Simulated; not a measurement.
# CH₅GaO₂Si: a spread of methods and bases, part 2 of 2

Gaussian basis; the settings change from run to run. The steps go on from the part before.

## 7. PBE/cc-pVDZ

Set apart from the defaults: coordinates scaled by 0.92, a point charge of 0.50 e beside it.

in.yaml reads:

```yaml
crystal:
  periodic: [false, false, false]
  atoms:
    - {symbol: O, position_ang: [-2.689410, 0.866463, -0.043781]}
    - {symbol: Ga, position_ang: [-1.098963, 0.503629, -0.000840]}
    - {symbol: O, position_ang: [-0.531280, -1.083428, -0.151707]}
    - {symbol: C, position_ang: [0.774128, -0.962882, -0.069348]}
    - {symbol: Si, position_ang: [1.062804, 0.770116, 0.144527]}
    - {symbol: H, position_ang: [-3.206655, 0.157561, -0.151928]}
    - {symbol: H, position_ang: [1.215157, -1.313697, -0.906506]}
    - {symbol: H, position_ang: [1.130362, -1.498982, 0.707887]}
    - {symbol: H, position_ang: [1.612663, 1.153981, 1.339086]}
    - {symbol: H, position_ang: [1.731194, 1.407248, -0.867389]}
basis:
  gaussian: {orbitals: cc-pVDZ, point_charges: [{charge: 0.50, position_ang: [6.709, 0.535, 0.757]}]}
hamiltonian: {xc: {name: PBE}}
output: {forces: true}
```

On the command line:

```sh
dft run in.yaml --threads 4 --pin off --events-out ev --progress --plain --max-ram 10444MiB
```

Log, cut to the lines that bear on the results:

```text
Functional definition: PBE
  name "PBE"
  cite "Perdew, Burke & Ernzerhof, Phys. Rev. Lett. 77, 3865 (1996) doi:10.1103/PhysRevLett.77.3865"
  parent pbe
[...]
1356 factors; their error is unknown
[...]
mean field -65447.17396909 eV, -2405.1392816763 hartree, gradient 1.5e-5 eV, S^2 0.000000; 0 other end points of the search recorded, 0 dependent functions left out
[...]
reference -65447.17401076 eV, -2405.1392832075 hartree; 36, 36 occupied and 76, 76 virtual orbitals, 1356 factors
Total energy: -65447.17401076 eV, -2405.1392832075 hartree
Atom 0 at    -2.689410     0.866463    -0.043781 Å, force    -2.333279     6.052867     0.566769 eV/Å
Atom 1 at    -1.098963     0.503629    -0.000840 Å, force     1.395620     3.499864     0.473163 eV/Å
Atom 2 at    -0.531280    -1.083428    -0.151707 Å, force    -4.640040    -5.247444    -0.840820 eV/Å
Atom 3 at     0.774128    -0.962882    -0.069348 Å, force     1.910243     0.218308     0.125934 eV/Å
Atom 4 at     1.062804     0.770116     0.144527 Å, force     0.439674     1.968180     0.236829 eV/Å
Atom 5 at    -3.206655     0.157561    -0.151928 Å, force    -3.954732    -4.795169    -0.756447 eV/Å
Atom 6 at     1.215157    -1.313697    -0.906506 Å, force     2.275801    -1.660880    -3.662620 eV/Å
Atom 7 at     1.130362    -1.498982     0.707887 Å, force     1.904101    -2.475854     3.409151 eV/Å
Atom 8 at     1.612663     1.153981     1.339086 Å, force     1.363458     0.919443     2.823305 eV/Å
Atom 9 at     1.731194     1.407248    -0.867389 Å, force     1.639579     1.516210    -2.376023 eV/Å
Dipole moment:    -0.041772    -0.072818    -0.015692 e Å
```

Run time: 0.65 s. Hardware: 4 threads of Intel Xeon 6975P-C, shared host; peak memory 0.54 GiB.

Largest force 7.055 eV/Å, dipole 0.41 D.

## 8. revPBE/STO-3G

This run has atoms shaken by 0.08 Å, a point charge of 2.00 e beside it, high accuracy.

in.yaml reads:

```yaml
crystal:
  periodic: [false, false, false]
  atoms:
    - {symbol: O, position_ang: [-2.873520, 0.988884, -0.144834]}
    - {symbol: Ga, position_ang: [-1.216642, 0.656781, -0.002031]}
    - {symbol: O, position_ang: [-0.585456, -1.248250, -0.316794]}
    - {symbol: C, position_ang: [0.831174, -0.886588, -0.029456]}
    - {symbol: Si, position_ang: [1.106890, 0.737367, 0.145933]}
    - {symbol: H, position_ang: [-3.484488, 0.179367, -0.121048]}
    - {symbol: H, position_ang: [1.280073, -1.482832, -0.916426]}
    - {symbol: H, position_ang: [1.214359, -1.484294, 0.866046]}
    - {symbol: H, position_ang: [1.624755, 1.236171, 1.492733]}
    - {symbol: H, position_ang: [2.033018, 1.369679, -1.002314]}
basis:
  gaussian: {orbitals: STO-3G, point_charges: [{charge: 2.00, position_ang: [5.493, -0.125, -0.146]}]}
hamiltonian: {xc: {name: revPBE}}
accuracy: high
```

Launched as before.

Log:

```text
Functional definition: revPBE
  name "revPBE"
  cite "Zhang & Yang, Phys. Rev. Lett. 80, 890 (1998) doi:10.1103/PhysRevLett.80.890"
  cite "Perdew, Burke & Ernzerhof, Phys. Rev. Lett. 77, 3865 (1996) doi:10.1103/PhysRevLett.77.3865"
  parameter kappa = 1.245
  parameter beta = 0.06672455060314922
  exchange = pbe_x(kappa = kappa, mu = beta*pi^2/3)
  correlation = pbe_c(beta = beta)
896 factors; integrals over basis functions are off by at most 6.0e-9 eV
mean field evaluation 1: about -63477.6018 eV, gradient 2.8e2 eV
mean field evaluation 2: about -64219.8990 eV, gradient 1.4e2 eV
mean field evaluation 4: about -64369.5259 eV, gradient 2.2e2 eV
mean field evaluation 8: about -64305.9368 eV, gradient 3.4e2 eV
mean field evaluation 16: about -64684.6916 eV, gradient 3.0e-4 eV
mean field evaluation 32: about -64682.8767 eV, gradient 7.2e0 eV
mean field -64684.69156198 eV, -2377.1185700440 hartree, gradient 2.7e-8 eV, S^2 0.000000; 3 other end points of the search recorded, 0 dependent functions left out
reference -64684.69156521 eV, -2377.1185701626 hartree; 36, 36 occupied and 11, 11 virtual orbitals, 896 factors
Total energy: -64684.69156521 eV, -2377.1185701626 hartree
```

Wall time 1 s (4 threads of Intel Xeon 6975P-C, shared host); peak memory 0.54 GiB.

## 9. wB97X/aug-cc-pVDZ

Options: multiplicity 3, restricted open-shell orbitals, high accuracy.

in.yaml reads:

```yaml
crystal:
  periodic: [false, false, false]
  atoms:
    - {symbol: O, position_ang: [-2.923272, 0.941807, -0.047588]}
    - {symbol: Ga, position_ang: [-1.194525, 0.547423, -0.000913]}
    - {symbol: O, position_ang: [-0.577478, -1.177640, -0.164899]}
    - {symbol: C, position_ang: [0.841444, -1.046611, -0.075378]}
    - {symbol: Si, position_ang: [1.155222, 0.837083, 0.157094]}
    - {symbol: H, position_ang: [-3.485495, 0.171262, -0.165139]}
    - {symbol: H, position_ang: [1.320823, -1.427931, -0.985333]}
    - {symbol: H, position_ang: [1.228655, -1.629329, 0.769442]}
    - {symbol: H, position_ang: [1.752895, 1.254327, 1.455528]}
    - {symbol: H, position_ang: [1.881732, 1.529618, -0.942814]}
basis:
  gaussian: {orbitals: aug-cc-pVDZ}
magnetization: {spin_polarized: false, initial_magnetization: 2}
hamiltonian: {xc: {name: wB97X}}
accuracy: high
output: {forces: true}
```

The command is unchanged.

Log, cut to the lines that bear on the results:

```text
Functional definition: wB97X
  name "wB97X"
  cite "Chai & Head-Gordon, J. Chem. Phys. 128, 084106 (2008) doi:10.1063/1.2834918"
  cite "Becke, J. Chem. Phys. 107, 8554 (1997) doi:10.1063/1.475007"
[...]
  # The coefficients of nought are those of the uniform gas.
[...]
      + exact_x_lr(omega)
[...]
      + integral(e_c_pw_opposite_spin*poly(b97_u_opposite, 1, cos1, cos2, cos3, cos4))
3505 factors; integrals over basis functions are off by at most 4.4e-9 eV
718 factors; integrals over basis functions are off by at most 2.6e-9 eV
[...]
mean field -65463.64311321 eV, -2405.7445115596 hartree, gradient 3.5e-8 eV, S^2 2.000000; 8 other end points of the search recorded, 0 dependent functions left out
[...]
reference -65463.64310584 eV, -2405.7445112886 hartree; 37, 35 occupied and 140, 142 virtual orbitals, 3505 factors
Total energy: -65463.64310584 eV, -2405.7445112886 hartree
Atom 0 at    -2.923272     0.941807    -0.047588 Å, force    -0.646290     0.443332     0.016382 eV/Å
Atom 1 at    -1.194525     0.547423    -0.000913 Å, force    -1.156277     0.543115    -0.000170 eV/Å
Atom 2 at    -0.577478    -1.177640    -0.164899 Å, force     0.593286     0.013467     0.032848 eV/Å
Atom 3 at     0.841444    -1.046611    -0.075378 Å, force     1.094103    -0.145337     0.040930 eV/Å
Atom 4 at     1.155222     0.837083     0.157094 Å, force     0.191341    -1.068319    -0.110195 eV/Å
Atom 5 at    -3.485495     0.171262    -0.165139 Å, force     0.059487    -0.010165     0.001978 eV/Å
Atom 6 at     1.320823    -1.427931    -0.985333 Å, force    -0.049141    -0.070141    -0.162137 eV/Å
Atom 7 at     1.228655    -1.629329     0.769442 Å, force    -0.064529    -0.104003     0.136321 eV/Å
Atom 8 at     1.752895     1.254327     1.455528 Å, force    -0.023779     0.170045     0.276322 eV/Å
Atom 9 at     1.881732     1.529618    -0.942814 Å, force     0.001799     0.228006    -0.232280 eV/Å
Dipole moment:     0.573728    -0.112545     0.017641 e Å
```

Wall time 78 s (4 threads of Intel Xeon 6975P-C, shared host); peak memory 2.2 GiB.

Largest force 1.277 eV/Å, dipole 2.81 D.

## 10. RPBE/cc-pVTZ

Options: D4 dispersion, high accuracy.

Edit in.yaml of step 9 so:

```diff
@@ -14,5 +14,4 @@
 basis:
-  gaussian: {orbitals: aug-cc-pVDZ}
-magnetization: {spin_polarized: false, initial_magnetization: 2}
-hamiltonian: {xc: {name: wB97X}}
+  gaussian: {orbitals: cc-pVTZ}
+hamiltonian: {xc: {name: RPBE}, dispersion: d4}
 accuracy: high
```

The command is unchanged.

Log, cut to the lines that bear on the results:

```text
Functional definition: RPBE
  name "RPBE"
  cite "Hammer, Hansen & Nørskov, Phys. Rev. B 59, 7413 (1999) doi:10.1103/PhysRevB.59.7413"
  cite "Perdew, Burke & Ernzerhof, Phys. Rev. Lett. 77, 3865 (1996) doi:10.1103/PhysRevLett.77.3865"
[...]
4191 factors; integrals over basis functions are off by at most 1.8e-8 eV
[...]
mean field -65468.90816984 eV, -2405.9379988217 hartree, gradient 7.5e-9 eV, S^2 0.000000; 0 other end points of the search recorded, 0 dependent functions left out
[...]
reference -65468.90817446 eV, -2405.9379989914 hartree; 36, 36 occupied and 201, 201 virtual orbitals, 4191 factors
Total energy: -65469.70167126 eV, -2405.9671594612 hartree
Atom 0 at    -2.923272     0.941807    -0.047588 Å, force    -0.420513     0.631355     0.049667 eV/Å
Atom 1 at    -1.194525     0.547423    -0.000913 Å, force     0.223005     0.362894     0.053101 eV/Å
Atom 2 at    -0.577478    -1.177640    -0.164899 Å, force    -0.522378    -0.671341    -0.103876 eV/Å
Atom 3 at     0.841444    -1.046611    -0.075378 Å, force     0.407911    -0.100202     0.009468 eV/Å
Atom 4 at     1.155222     0.837083     0.157094 Å, force     0.078467     0.217650     0.029502 eV/Å
Atom 5 at    -3.485495     0.171262    -0.165139 Å, force    -0.269154    -0.437404    -0.064135 eV/Å
Atom 6 at     1.320823    -1.427931    -0.985333 Å, force     0.135643    -0.077422    -0.210218 eV/Å
Atom 7 at     1.228655    -1.629329     0.769442 Å, force     0.114058    -0.124177     0.200332 eV/Å
Atom 8 at     1.752895     1.254327     1.455528 Å, force     0.116018     0.076817     0.214564 eV/Å
Atom 9 at     1.881732     1.529618    -0.942814 Å, force     0.136944     0.121831    -0.178403 eV/Å
Dipole moment:     0.162505     0.016316     0.010286 e Å
```

Wall time 9 s (4 threads of Intel Xeon 6975P-C, shared host); peak memory 1.4 GiB.

Largest force 0.857 eV/Å, dipole 0.79 D.

## 11. All runs side by side

| level | charge | multiplicity | geometry | functions | energy (eV) | time |
| --- | --- | --- | --- | --- | --- | --- |
| RPBE/STO-3G | 0 | 1 | relaxed | 47 | -64691.685 | 0.55 s |
| RPA/6-31G | -1 | 2 | relaxed | 79 | -65385.816 | 1.8 s |
| wB97/def2-TZVPD | 0 | 1 | relaxed | 259 | -65474.356 | 5 s |
| wB97X-V/pcseg-2 | 0 | 3 | relaxed, point charge | 237 | -65459.969 | 31 s |
| PBE/def2-TZVP | 0 | 1 | relaxed, point charge | 208 | -65453.833 | 1 s |
| PBE/cc-pVDZ | 0 | 1 | scaled, point charge | 112 | -65447.174 | 0.65 s |
| revPBE/STO-3G | 0 | 1 | shaken, point charge | 47 | -64684.692 | 1 s |
| wB97X/aug-cc-pVDZ | 0 | 3 | relaxed | 177 | -65463.643 | 78 s |
| RPBE/cc-pVTZ | 0 | 1 | relaxed | 237 | -65469.702 | 9 s |

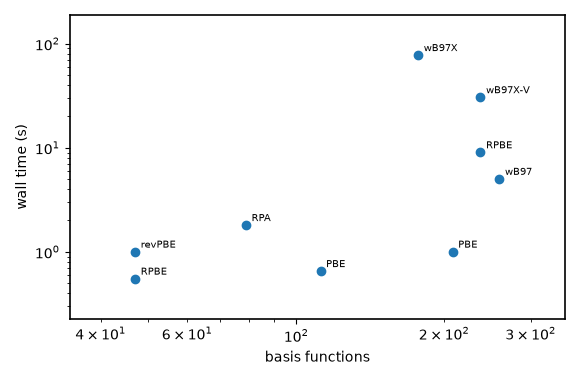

Wall time against the number of basis functions (shared host).

## 12. What came out

This closing draws on all 2 parts.

```
                                         quantity                    value
                                             runs                        9
                                         quickest      RPBE/STO-3G, 0.55 s
                                          slowest  wB97X/aug-cc-pVDZ, 78 s
spread of total energies, same state and geometry                 782.7 eV
                  dipole, same state and geometry           0.68 to 1.40 D
```

**Reading.** wB97X/aug-cc-pVDZ took 141 times as long as RPBE/STO-3G. The jobs differ in tasks and options as well as level. The totals spread over 783 eV; they can't be compared across methods or bases. At the PBE0-D4/def2-TZVP geometry and in the same state, the sound runs without point charges leave forces up to 6.94 eV/Å (RPBE/STO-3G). At that geometry and state the dipole changes by 105 % between the lowest and highest value.
